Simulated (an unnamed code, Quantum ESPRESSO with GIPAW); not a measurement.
# MgCO3: what the 13C spectrum says of the structure

A crystal of composition MgCO3 (one database entry, not always the ambient form) has the 13C spectrum and parameters below, calculated by GIPAW (PBEsol; shifts against TMS, scatter of the reference line 0.4 ppm; spans on the shift scale).

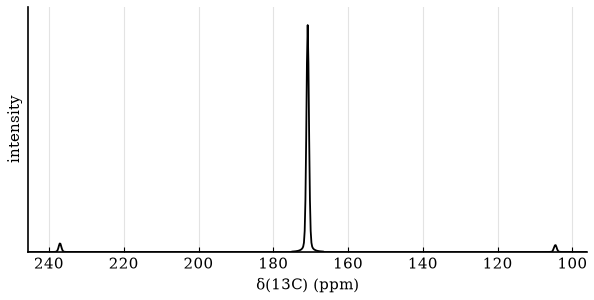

Simulated spectrum: 13C MAS at 5 kHz, 7.05 T (75.5 MHz), lines broadened by 0.8 ppm; rigid lattice, with dipolar and J couplings left out. Lines over 1.5 % of the strongest (ppm: area): 237.0: 0.04, 170.8: 1.00, 104.6: 0.03.

```csv
line,δ_iso (ppm),relative area,span (ppm),skew
A,170.8,1,72.7,1.00
```

**Question.** What do these values say of the surroundings and site symmetry of C?

A: skew ±1 point to an axis of order three or more.  The structure behind these values (space group R-3c; other structures could give like values):

```csv
line,surroundings,neighbours,bonds (Å),site symmetry
A,CO3,3,1.291,32
```

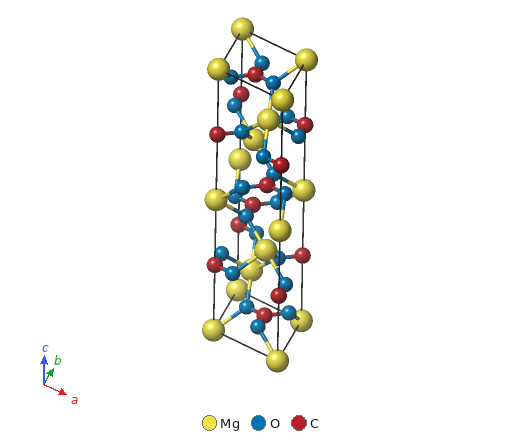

The structure (magnesium yellow, oxygen blue, carbon red). Bonds to atoms that aren't drawn are left out. Some periodic images of atoms are drawn too.

Measured cost of this study's runs, whether or not they are used above (PBEsol, MgCO3, 10 atoms, k-mesh 4×4×4, cutoff 65 Ry), all on 4 MPI ranks of Arm Neoverse V1, shared host:

| program | run | wall time |
| --- | --- | --- |
| Quantum ESPRESSO's pw.x | SCF | 1.8 min |
| Quantum ESPRESSO's gipaw.x | NMR shieldings | 13 min |

Each time is that of one step. Some steps read the files of earlier runs, which need not all be listed here.

[Banner, clock, file and message-heading lines were taken out of the pw.x and gipaw.x logs.]

[Logs are printed without paths, hosts, clocks, repeated set-up lines and the standing remarks that a program may print on its own settings, such as how far it seeks lower states.]

[Hosts, paths, dates, database ids (printed as entryN), source tags and the programs' standing remarks are cut or masked in the printed files.]

[This study's Quantum ESPRESSO runs used a patched development version (8.0dev).]
